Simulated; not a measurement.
# The band structure of Ga₂TeS

A single layer of Ga₂TeS with a hexagonal cell, 4.8 Å from its lowest to its highest nuclei, with a = 3.898 Å in the plane. These bands were calculated with the PBE functional (a plane-wave cutoff of 420 eV and 8 × 8 × 1 k-points). Zero is the top of the valence band.

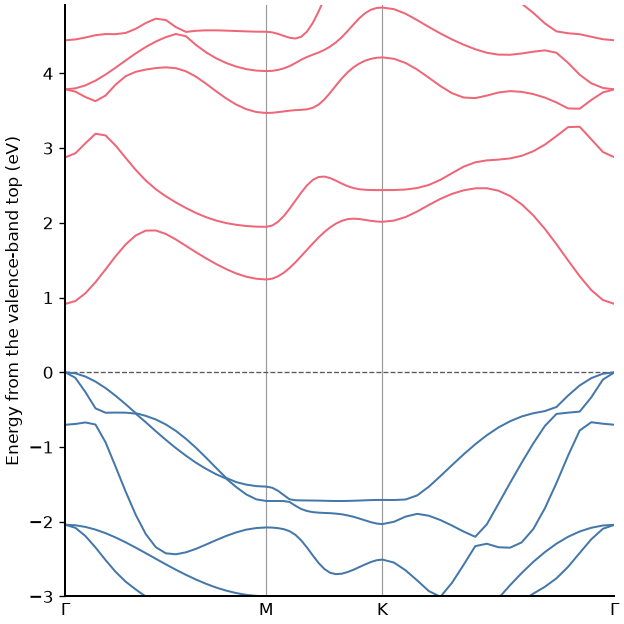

Both band edges lie at Γ on this path. The gap is 0.92 eV and direct on this path, to within 0.01 eV. Gaps from PBE tend to fall short of measured ones, often by a third or more. Spin–orbit coupling is left out.

The run (SCF and bands, PBE, Ga2TeS, 4 atoms, k-mesh 8×8×1, cutoff 420 eV) took 3.8 s on 4 threads of AMD EPYC 9R45 (Zen 5), shared host.
